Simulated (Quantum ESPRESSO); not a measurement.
# Bands by layer and vacuum level of the (100) face of rock-salt LiF (16-atom slab), part 3 of 4

Wanted: the bands by layer, the work function or ionisation potential, and valence spectra of the (100) face of rock-salt LiF (16-atom slab).

Quantum ESPRESSO 7.5; DFT, PBEsol, plane waves, ultrasoft GBRV pseudopotentials, scalar-relativistic.

So far, gap on the k-mesh (eV): step 2 (relaxing the atoms) 6.93; step 3 (self-consistent run) 6.92.

**5. Projected DOS and spectra**

projwfc.x splits the states by atom and shell, which the spectra need, since each shell has its own cross section.

projwfc.in reads:

```
&projwfc
  prefix = 'pes'
  outdir = './tmp'
  filpdos = 'pes'
  ngauss = 0
  degauss = 0.00882
  DeltaE = 0.05
  Emin = -31.73
  Emax = 10.27
/
```

Started as:

```
$ OMP_NUM_THREADS=1 mpirun -n 4 projwfc.x -in projwfc.in > projwfc.out
```

The log of the run:

```text
[banner, memory and clock lines left out]
Program PROJWFC v.7.5 starts

          URL

     ./tmp/pes.save/

     IMPORTANT: XC functional enforced from input :
     Exchange-correlation= PBESOL
                           (   1   4  10   8   0   0   0)
     Any further DFT definition will be discarded
     Please, verify this is what you really want

     negative rho (up, down):  2.042E-04 0.000E+00

     Gaussian broadening (read from input): ngauss,degauss=   0    0.008820

     Calling projwave ....
     one sub-group per band group will be used

     linear algebra parallelized on   4 procs

  Problem Sizes
  natomwfc =           72
  nx       =           36
  nbnd     =           53
  nkstot   =           28
  npwx     =         1829
  nkb      =          136

     Atomic states used for projection
     (read from pseudopotential files):

     state #   1: atom   1 (F  ), wfc  1 (l=0 m= 1)
     state #   2: atom   1 (F  ), wfc  2 (l=1 m= 1)
     state #   3: atom   1 (F  ), wfc  2 (l=1 m= 2)
     state #   4: atom   1 (F  ), wfc  2 (l=1 m= 3)
     state #   5: atom   2 (Li ), wfc  1 (l=0 m= 1)
     state #   6: atom   2 (Li ), wfc  2 (l=0 m= 1)
     state #   7: atom   2 (Li ), wfc  3 (l=1 m= 1)
     state #   8: atom   2 (Li ), wfc  3 (l=1 m= 2)
     state #   9: atom   2 (Li ), wfc  3 (l=1 m= 3)
     state #  10: atom   3 (F  ), wfc  1 (l=0 m= 1)
     state #  11: atom   3 (F  ), wfc  2 (l=1 m= 1)
     state #  12: atom   3 (F  ), wfc  2 (l=1 m= 2)
     state #  13: atom   3 (F  ), wfc  2 (l=1 m= 3)
     state #  14: atom   4 (Li ), wfc  1 (l=0 m= 1)
     state #  15: atom   4 (Li ), wfc  2 (l=0 m= 1)
     state #  16: atom   4 (Li ), wfc  3 (l=1 m= 1)
     state #  17: atom   4 (Li ), wfc  3 (l=1 m= 2)
     state #  18: atom   4 (Li ), wfc  3 (l=1 m= 3)
     state #  19: atom   5 (F  ), wfc  1 (l=0 m= 1)
     state #  20: atom   5 (F  ), wfc  2 (l=1 m= 1)
     state #  21: atom   5 (F  ), wfc  2 (l=1 m= 2)
     state #  22: atom   5 (F  ), wfc  2 (l=1 m= 3)
     state #  23: atom   6 (Li ), wfc  1 (l=0 m= 1)
     state #  24: atom   6 (Li ), wfc  2 (l=0 m= 1)
     state #  25: atom   6 (Li ), wfc  3 (l=1 m= 1)
     state #  26: atom   6 (Li ), wfc  3 (l=1 m= 2)
     state #  27: atom   6 (Li ), wfc  3 (l=1 m= 3)
     state #  28: atom   7 (F  ), wfc  1 (l=0 m= 1)
     state #  29: atom   7 (F  ), wfc  2 (l=1 m= 1)
     state #  30: atom   7 (F  ), wfc  2 (l=1 m= 2)
     state #  31: atom   7 (F  ), wfc  2 (l=1 m= 3)
     state #  32: atom   8 (Li ), wfc  1 (l=0 m= 1)
[...]
state #  55: atom  13 (F  ), wfc  1 (l=0 m= 1)
     state #  56: atom  13 (F  ), wfc  2 (l=1 m= 1)
     state #  57: atom  13 (F  ), wfc  2 (l=1 m= 2)
     state #  58: atom  13 (F  ), wfc  2 (l=1 m= 3)
[...]
state #  61: atom  14 (Li ), wfc  3 (l=1 m= 1)
     state #  62: atom  14 (Li ), wfc  3 (l=1 m= 2)
     state #  63: atom  14 (Li ), wfc  3 (l=1 m= 3)
     state #  64: atom  15 (F  ), wfc  1 (l=0 m= 1)
     state #  65: atom  15 (F  ), wfc  2 (l=1 m= 1)
     state #  66: atom  15 (F  ), wfc  2 (l=1 m= 2)
     state #  67: atom  15 (F  ), wfc  2 (l=1 m= 3)
     state #  68: atom  16 (Li ), wfc  1 (l=0 m= 1)
     state #  69: atom  16 (Li ), wfc  2 (l=0 m= 1)
     state #  70: atom  16 (Li ), wfc  3 (l=1 m= 1)
     state #  71: atom  16 (Li ), wfc  3 (l=1 m= 2)
     state #  72: atom  16 (Li ), wfc  3 (l=1 m= 3)

 k =   0.0000000000  0.0000000000  0.0000000000
==== e(   1) =   -43.56750 eV ====
     psi = 0.466*[#   5]+0.466*[#  68]+0.016*[#  16]+0.016*[#  61]+0.007*[#  15]
          +0.007*[#  60]+0.006*[#  14]+0.006*[#  59]+0.002*[#   6]+0.002*[#  69]
          +0.001*[#  25]+0.001*[#  52]
    |psi|^2 = 1.000
==== e(   2) =   -43.56750 eV ====
     psi = 0.466*[#   5]+0.466*[#  68]+0.016*[#  16]+0.016*[#  61]+0.007*[#  15]
          +0.007*[#  60]+0.006*[#  14]+0.006*[#  59]+0.002*[#   6]+0.002*[#  69]
          +0.001*[#  25]+0.001*[#  52]
    |psi|^2 = 1.000
==== e(   3) =   -43.39244 eV ====
     psi = 0.249*[#  32]+0.249*[#  41]+0.121*[#  23]+0.121*[#  50]+0.089*[#  14]
          +0.089*[#  59]+0.011*[#  33]+0.011*[#  42]+0.009*[#  24]+0.009*[#  51]
          +0.007*[#  16]+0.007*[#  61]+0.003*[#   7]+0.003*[#  70]+0.003*[#   6]
          +0.003*[#  25]+0.003*[#  52]+0.003*[#  15]+0.003*[#  60]+0.003*[#  69]
          +0.002*[#   5]+0.002*[#  68]
    |psi|^2 = 1.000
==== e(   4) =   -43.38281 eV ====
     psi = 0.277*[#  14]+0.277*[#  59]+0.143*[#  23]+0.143*[#  50]+0.031*[#  32]
          +0.031*[#  41]+0.015*[#  34]+0.015*[#  43]+0.008*[#   7]+0.008*[#  70]
          +0.006*[#  16]+0.006*[#  61]+0.005*[#   6]+0.005*[#  69]+0.005*[#   5]
          +0.005*[#  68]+0.004*[#  25]+0.004*[#  52]+0.004*[#  24]+0.004*[#  51]
          +0.001*[#  15]+0.001*[#  60]
    |psi|^2 = 1.000
==== e(   5) =   -43.37165 eV ====
     psi = 0.286*[#  14]+0.286*[#  59]+0.154*[#  32]+0.154*[#  41]+0.026*[#  25]
          +0.026*[#  52]+0.011*[#  23]+0.011*[#  50]+0.008*[#  34]+0.008*[#  43]
          +0.006*[#   7]+0.006*[#  70]+0.005*[#   5]+0.005*[#  68]+0.003*[#   6]
          +0.003*[#  69]
    |psi|^2 = 1.000
==== e(   6) =   -43.35071 eV ====
     psi = 0.221*[#  32]+0.221*[#  41]+0.144*[#  14]+0.144*[#  59]+0.094*[#  23]
          +0.094*[#  50]+0.015*[#  25]+0.015*[#  34]+0.015*[#  43]+0.015*[#  52]
          +0.003*[#  16]+0.003*[#  61]+0.002*[#   7]+0.002*[#  70]+0.002*[#   5]
          +0.002*[#  68]+0.002*[#  15]+0.002*[#  60]
    |psi|^2 = 1.000
==== e(   7) =   -43.32678 eV ====
     psi = 0.333*[#  23]+0.333*[#  50]+0.084*[#  14]+0.084*[#  59]+0.054*[#  32]
          +0.054*[#  41]+0.012*[#  34]+0.012*[#  43]+0.007*[#  16]+0.007*[#  61]
          +0.003*[#  15]+0.003*[#  60]+0.002*[#  24]+0.002*[#  51]+0.001*[#  33]
          +0.001*[#  42]+0.001*[#   5]+0.001*[#  68]
    |psi|^2 = 1.000
==== e(   8) =   -43.31744 eV ====
     psi = 0.226*[#  23]+0.226*[#  50]+0.220*[#  32]+0.220*[#  41]+0.037*[#  14]
          +0.037*[#  59]+0.006*[#  33]+0.006*[#  42]+0.004*[#  16]+0.004*[#  61]
          +0.003*[#  24]+0.003*[#  51]+0.002*[#  15]+0.002*[#  60]+0.001*[#  25]
          +0.001*[#  52]
    |psi|^2 = 1.000
==== e(   9) =   -23.05732 eV ====
     psi = 0.121*[#  28]+0.121*[#  37]+0.120*[#  19]+0.120*[#  46]+0.102*[#  10]
[...]
+0.003*[#  59]
    |psi|^2 = 1.000
==== e(  10) =   -23.01692 eV ====
     psi = 0.198*[#  10]+0.198*[#  55]+0.127*[#  19]+0.127*[#  46]+0.045*[#  15]
[...]
+0.004*[#  50]+0.004*[#  16]+0.004*[#  61]
    |psi|^2 = 1.000
==== e(  11) =   -22.90332 eV ====
     psi = 0.175*[#  10]+0.175*[#  55]+0.174*[#  28]+0.174*[#  37]+0.043*[#  25]
[...]
+0.001*[#  68]
    |psi|^2 = 1.000
[...]
+0.001*[#  32]+0.001*[#  41]+0.001*[#   5]+0.001*[#  68]
[...]
+0.002*[#  28]+0.002*[#  37]+0.001*[#  20]+0.001*[#  47]
[...]
+0.002*[#  32]+0.002*[#  41]+0.001*[#  23]+0.001*[#  50]
[...]
+0.003*[#  18]+0.003*[#  62]+0.003*[#  63]
[...]
+0.003*[#  18]+0.003*[#  62]+0.003*[#  63]
[...]
+0.002*[#  14]+0.002*[#  59]+0.001*[#  32]+0.001*[#  41]
[...]
+0.001*[#   9]+0.001*[#  71]+0.001*[#  72]
[...]
+0.001*[#   9]+0.001*[#  71]+0.001*[#  72]
[...]
+0.002*[#   8]+0.002*[#   9]+0.002*[#  71]+0.002*[#  72]
[...]
+0.002*[#   8]+0.002*[#   9]+0.002*[#  71]+0.002*[#  72]
[...]
+0.001*[#  42]+0.001*[#  23]+0.001*[#  50]
[...]
+0.002*[#  62]+0.002*[#  63]
[...]
+0.002*[#  62]+0.002*[#  63]
[...]
+0.003*[#  53]+0.003*[#  54]+0.003*[#  71]+0.003*[#  72]
[...]
+0.003*[#  53]+0.003*[#  54]+0.003*[#  71]+0.003*[#  72]
[...]
+0.001*[#  35]+0.001*[#  36]+0.001*[#  44]+0.001*[#  45]
[...]
+0.001*[#  35]+0.001*[#  36]+0.001*[#  44]+0.001*[#  45]
[...]
+0.001*[#  15]+0.001*[#  60]+0.001*[#   7]+0.001*[#  70]
[...]
+0.003*[#  52]+0.002*[#  24]+0.002*[#  51]
[...]
+0.004*[#  52]+0.002*[#  24]+0.002*[#  51]
[...]
+0.001*[#  68]+0.001*[#  10]+0.001*[#  55]
[...]
+0.001*[#  56]
[...]
+0.002*[#  11]+0.002*[#  56]+0.001*[#  20]+0.001*[#  47]
[...]
+0.002*[#  41]+0.001*[#  20]+0.001*[#  47]
[...]
+0.001*[#  65]+0.001*[#  24]+0.001*[#  51]
[...]
+0.001*[#  23]+0.001*[#  50]
[...]
+0.002*[#  32]+0.002*[#  41]+0.002*[#  68]
[...]
+0.002*[#  14]+0.002*[#  59]
[...]
+0.002*[#  20]+0.002*[#  47]+0.002*[#  32]+0.002*[#  41]
[...]
+0.001*[#  60]
[...]
k =   0.0000000000  0.0833333333  0.0000000000
[...]
+0.002*[#  71]+0.002*[#  72]+0.001*[#  25]+0.001*[#  52]
[...]
+0.002*[#  71]+0.002*[#  72]+0.001*[#  25]+0.001*[#  52]
[...]
+0.003*[#  69]
[...]
+0.001*[#  42]
[...]
+0.001*[#  52]
[...]
+0.002*[#  54]
[...]
+0.001*[#  16]+0.001*[#  61]
[...]
+0.001*[#  59]+0.001*[#  62]+0.001*[#  63]+0.001*[#  68]
[...]
+0.004*[#  70]
[...]
+0.002*[#  62]+0.002*[#  63]
[...]
+0.001*[#  54]
[...]
+0.001*[#   6]+0.001*[#  69]
[...]
+0.001*[#  63]
[...]
+0.001*[#  63]
[...]
+0.001*[#  16]+0.001*[#  61]
[...]
+0.001*[#  32]+0.001*[#  41]
[...]
+0.001*[#  71]+0.001*[#  72]
[...]
k =   0.0000000000  0.1666666667  0.0000000000
[...]
+0.002*[#  63]
[...]
+0.001*[#  52]+0.001*[#  69]
[...]
+0.002*[#  41]+0.001*[#  19]+0.001*[#  46]
[...]
+0.001*[#  10]+0.001*[#  55]
[...]
k =   0.0000000000  0.2500000000  0.0000000000
[...]
+0.001*[#  71]+0.001*[#  72]
[...]
+0.001*[#  23]+0.001*[#  32]+0.001*[#  41]+0.001*[#  50]
[...]
+0.002*[#  71]+0.002*[#  72]+0.001*[#   7]+0.001*[#  70]
[...]
+0.001*[#  69]+0.001*[#  71]+0.001*[#  72]
[...]
+0.003*[#  37]+0.002*[#   5]+0.002*[#  68]
[...]
+0.005*[#  13]+0.005*[#  57]+0.005*[#  58]+0.004*[#   7]+0.00
[... cut ...]
]
[...]
+0.001*[#  37]+0.001*[#  46]+0.001*[#  56]
[...]
+0.001*[#  55]
[...]
+0.001*[#  55]
[...]
+0.002*[#   2]+0.002*[#  65]
[...]
+0.002*[#   2]+0.002*[#  65]
[...]
+0.002*[#  20]+0.002*[#  47]
[...]
+0.002*[#  20]+0.002*[#  47]
[...]
+0.001*[#  24]+0.001*[#  51]
[...]
+0.001*[#  24]+0.001*[#  51]
[...]
+0.002*[#  62]+0.002*[#  63]+0.002*[#   6]+0.002*[#  69]
[...]
+0.002*[#  62]+0.002*[#  63]+0.002*[#   6]+0.002*[#  69]
[...]
+0.002*[#  51]
[...]
+0.002*[#  51]
[...]
+0.001*[#  42]+0.001*[#  44]+0.001*[#  45]
[...]
+0.001*[#  42]+0.001*[#  44]+0.001*[#  45]
[...]
+0.002*[#  53]+0.002*[#  54]+0.002*[#  70]
[...]
+0.002*[#  53]+0.002*[#  54]+0.002*[#  70]
[...]
+0.001*[#  54]
[...]
+0.001*[#  54]
[...]
|psi|^2 = 0.997
==== e(  40) =    -3.50489 eV ====
     psi = 0.435*[#   2]+0.435*[#  65]+0.020*[#  20]+0.020*[#  47]+0.013*[#  12]
[...]
|psi|^2 = 0.997
==== e(  41) =     9.54312 eV ====
     psi = 0.257*[#   7]+0.257*[#  70]+0.091*[#   6]+0.091*[#  69]+0.011*[#   8]
[...]
+0.001*[#  13]+0.001*[#  57]+0.001*[#  58]+0.001*[#  68]
    |psi|^2 = 0.798
==== e(  42) =     9.54317 eV ====
     psi = 0.257*[#   7]+0.257*[#  70]+0.091*[#   6]+0.091*[#  69]+0.011*[#   8]
[...]
+0.001*[#  13]+0.001*[#  57]+0.001*[#  58]+0.001*[#  68]
    |psi|^2 = 0.797
==== e(  43) =    10.13022 eV ====
     psi = 0.118*[#   8]+0.118*[#   9]+0.118*[#  71]+0.118*[#  72]+0.031*[#  16]
[...]
+0.001*[#  17]+0.001*[#  18]+0.001*[#  62]+0.001*[#  63]
    |psi|^2 = 0.778
==== e(  44) =    10.13029 eV ====
     psi = 0.118*[#   8]+0.118*[#   9]+0.118*[#  71]+0.118*[#  72]+0.031*[#  16]
[...]
+0.001*[#  17]+0.001*[#  18]+0.001*[#  62]+0.001*[#  63]
    |psi|^2 = 0.777
==== e(  45) =    10.30991 eV ====
     psi = 0.079*[#  35]+0.079*[#  36]+0.079*[#  44]+0.079*[#  45]+0.034*[#  25]
[...]
+0.001*[#  64]
    |psi|^2 = 0.909
==== e(  46) =    10.30991 eV ====
     psi = 0.079*[#  35]+0.079*[#  36]+0.079*[#  44]+0.079*[#  45]+0.034*[#  25]
[...]
+0.004*[#  22]+0.004*[#  48]+0.004*[#  49]+0.004*[#   6]+0.004*[#  69]
          +0.003*[#   3]+0.003*[#   4]+0.003*[#  66]+0.003*[#  67]+0.001*[#   1]
          +0.001*[#  64]
    |psi|^2 = 0.909
==== e(  47) =    10.53522 eV ====
     psi = 0.075*[#  17]+0.075*[#  18]+0.075*[#  62]+0.075*[#  63]+0.066*[#  26]
          +0.066*[#  27]+0.066*[#  53]+0.066*[#  54]+0.016*[#   8]+0.016*[#   9]
          +0.016*[#  71]+0.016*[#  72]+0.014*[#  12]+0.014*[#  13]+0.014*[#  57]
          +0.014*[#  58]+0.014*[#  34]+0.014*[#  43]+0.014*[#  25]+0.014*[#  52]
          +0.012*[#  21]+0.012*[#  22]+0.012*[#  48]+0.012*[#  49]+0.011*[#  10]
          +0.011*[#  55]+0.011*[#  19]+0.011*[#  46]+0.008*[#  16]+0.008*[#  61]
          +0.008*[#   6]+0.008*[#  69]+0.006*[#   3]+0.006*[#   4]+0.006*[#  66]
          +0.006*[#  67]+0.003
```

Elapsed: 1.9 s, on 4 MPI ranks of Arm Neoverse V2, shared host.

Numbers from this step:

```
zero of energy                                 : valence-band maximum
gap from the DOS mesh                          : 6.922 eV
share of occupied states in no projected shell : 0.0012 of the occupied states in the window
```

The DOS has structure finer than the step of the table below, so its rows give means over 2.5 eV, whole bins alone (the curve runs from -21.7 to 12.4 eV). Peaks (eV: height): total -19.44: 26, -2.44: 17.4, -0.34: 29.1, 11.86: 6.51; F 2p -2.44: 15.0, -0.34: 28.5; Li 2p -19.54: 3.30, 9.96: 1.86, 11.16: 3.53, 11.86: 3.35; Li 2s -19.74: 0.815, -2.44: 0.676, 9.96: 0.492, 10.66: 0.459; F 2s -19.44: 22.5.

The DOS by E, zero at the valence-band maximum; means over each step; values in states/eV/cell:

| E (eV) | total | F 2p | Li 2p | Li 2s | F 2s |
| --- | --- | --- | --- | --- | --- |
| -20.0 | 6.39 | 3.7e-4 | 0.763 | 0.191 | 5.43 |
| -17.5 | 0.0140 | 0 | 6.3e-4 | 8.4e-5 | 0.0133 |
| -15.0 | 0 | 0 | 0 | 0 | 0 |
| -12.5 | 0 | 0 | 0 | 0 | 0 |
| -10.0 | 0 | 0 | 0 | 0 | 0 |
| -7.5 | 0 | 0 | 0 | 0 | 0 |
| -5.0 | 0 | 0 | 0 | 0 | 0 |
| -2.5 | 7.86 | 6.84 | 0.722 | 0.235 | 0.0550 |
| 0.0 | 11.3 | 10.9 | 0.295 | 0.0696 | 0.0178 |
| 2.5 | 0 | 0 | 0 | 0 | 0 |
| 5.0 | 0 | 0 | 0 | 0 | 0 |
| 7.5 | 0.661 | 0.0194 | 0.297 | 0.0808 | 0.0297 |
| 10.0 | 3.41 | 0.153 | 1.53 | 0.327 | 0.398 |

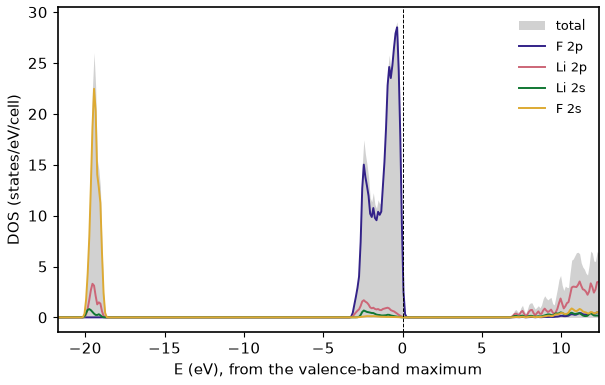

DOS against E.

Simulated valence spectra by photon energy, shown to 13 eV, since a deeper line would dwarf them at some energies; the 100 % can be that line's tail at the edge; this run's widths, added to any smearing of the DOS itself: Gaussian 0.2 eV, Lorentzian 0.2 eV plus 0.08 an eV of depth. Intensity against binding energy, zero at the valence-band maximum; values in % of the maximum within 13 eV:

| binding energy (eV) | 21.2 eV | 60 eV | 150 eV | 1486.7 eV | 5950 eV |
| --- | --- | --- | --- | --- | --- |
| 0 | 42.7 | 47.1 | 44.6 | 41.4 | 41.3 |
| 2 | 43.7 | 40.5 | 42.6 | 48.2 | 59.5 |
| 4 | 1.81 | 1.61 | 1.79 | 2.71 | 4.99 |
| 6 | 0.454 | 0.441 | 0.536 | 1.50 | 4.25 |
| 8 | 0.211 | 0.234 | 0.341 | 1.63 | 5.38 |
| 10 | 0.123 | 0.172 | 0.320 | 2.20 | 7.69 |
| 12 | - | 0.170 | 0.402 | 3.42 | 12.2 |

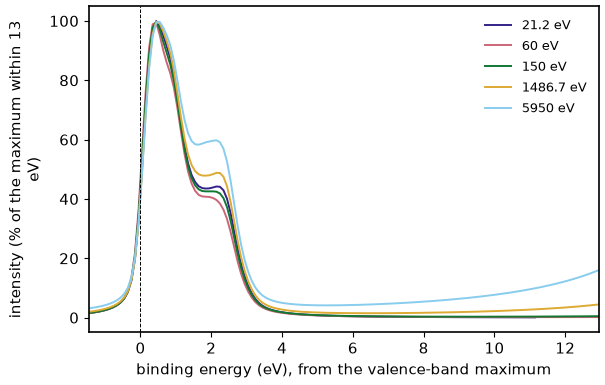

Intensity, plotted against binding energy.

Maxima picked by a test of local sharpness, so broad peaks and shoulders can be missing; peaks within 0.45 eV of a curve's cut are left out. Valence peaks, by row:

| photon energy (eV) | binding energy (eV) | height (% of the maximum within 13 eV) | main shell | its share (%) |
| --- | --- | --- | --- | --- |
| 21.2 | 2.169 | 44.26 | F 2p | 98.71 |
| 21.2 | 0.4688 | 100 | F 2p | 99.79 |
| 60 | 19.27 | 6.205 | F 2s | 98.88 |
| 60 | 0.4188 | 100 | F 2p | 99.9 |
| 150 | 19.32 | 21.2 | F 2s | 99.71 |
| 150 | 0.4188 | 100 | F 2p | 99.78 |
| 1487 | 19.37 | 221.4 | F 2s | 99.96 |
| 1487 | 2.219 | 48.88 | F 2p | 89.99 |
| 1487 | 0.4688 | 100 | F 2p | 97.89 |
| 5950 | 19.37 | 807.4 | F 2s | 99.98 |
| 5950 | 2.119 | 59.79 | F 2p | 69.19 |
| 5950 | 0.5188 | 100 | F 2p | 92.04 |

The intensity has structure finer than the step of the table below, so its rows give means over 2 eV, whole bins alone (the curve runs from -21.7 to 1.46 eV). Peaks (eV: height): F K -0.4: 99.6; F K, E along x -0.5: 95.5; F K, E along y -0.5: 95.5; F K, E along z -0.4: 113.

Shapes are the site's partial DOS without matrix elements, which overweights lines from ligand s bands. Table of intensity by emission energy less the core level's binding energy, zero at the valence-band maximum; means over each step; values in % of the unpolarised maximum:

| emission energy less the core level's binding energy (eV) | F K | F K, E along x | F K, E along y | F K, E along z |
| --- | --- | --- | --- | --- |
| -20 | 0.0282 | 0.0279 | 0.0279 | 0.0288 |
| -18 | 0.0350 | 0.0348 | 0.0348 | 0.0354 |
| -16 | 0.0446 | 0.0448 | 0.0448 | 0.0443 |
| -14 | 0.0600 | 0.0603 | 0.0603 | 0.0594 |
| -12 | 0.0853 | 0.0858 | 0.0858 | 0.0842 |
| -10 | 0.131 | 0.132 | 0.132 | 0.129 |
| -8 | 0.229 | 0.230 | 0.230 | 0.225 |
| -6 | 0.511 | 0.515 | 0.515 | 0.500 |
| -4 | 3.15 | 3.21 | 3.21 | 3.02 |
| -2 | 43.5 | 44.5 | 44.5 | 41.5 |
| 0 | 47.9 | 46.6 | 46.6 | 50.3 |

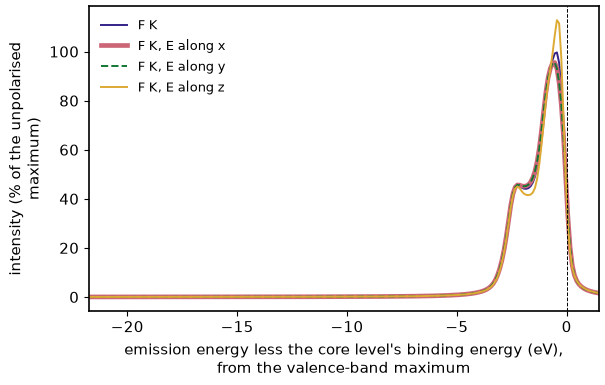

Intensity against emission energy less the core level's binding energy.

Sums over each group's atoms; left-over states aren't shared out by site. Site centres, by row:

| group | element | shell | occupied states | centre of occupied part (eV) | centre up to the window's top (eV) |
| --- | --- | --- | --- | --- | --- |
| layer 1 | F | 2s | 1.744 | -18.9 | -16.06 |
| layer 1 | F | 2p | 5.579 | -0.8652 | -0.6012 |
| layer 1 | Li | 2s | 0.1503 | -8.159 | 3.954 |
| layer 1 | Li | 2p | 0.5077 | -8.933 | 5.915 |
| layer 2 | F | 2s | 1.717 | -19.3 | -15.94 |
| layer 2 | F | 2p | 5.553 | -1.328 | -1.104 |
| layer 2 | Li | 2s | 0.1566 | -8.879 | -0.5783 |
| layer 2 | Li | 2p | 0.5736 | -9.52 | 2.143 |
| layer 3 | F | 2s | 1.718 | -19.2 | -15.95 |
| layer 3 | F | 2p | 5.548 | -1.23 | -1.02 |
| layer 3 | Li | 2s | 0.1565 | -8.857 | -1.15 |
| layer 3 | Li | 2p | 0.5731 | -9.475 | 1.964 |
| middle | F | 2s | 3.436 | -19.2 | -15.97 |
| middle | F | 2p | 11.09 | -1.229 | -1.004 |
| middle | Li | 2s | 0.3123 | -8.789 | -1.086 |
| middle | Li | 2p | 1.144 | -9.43 | 2.185 |
| other layers | F | 2s | 5.178 | -19.13 | -15.98 |
| other layers | F | 2p | 16.68 | -1.141 | -0.9074 |
| other layers | Li | 2s | 0.4634 | -8.638 | 1.356 |
| other layers | Li | 2p | 1.654 | -9.324 | 3.861 |

[end of part 3 of 4]

[Logs are printed without paths, hosts, clocks, repeated set-up lines and the standing remarks that a program may print on its own settings, such as how far it seeks lower states.]

[Hosts, paths, dates, database ids (printed as entryN), source tags and the programs' standing remarks are cut or masked in the printed files.]

[Maps of the electrostatic potential energy from the unnamed code leave out the sawtooth potential of an applied field or a dipole correction, so their vacuum need not be flat; work functions include it.]
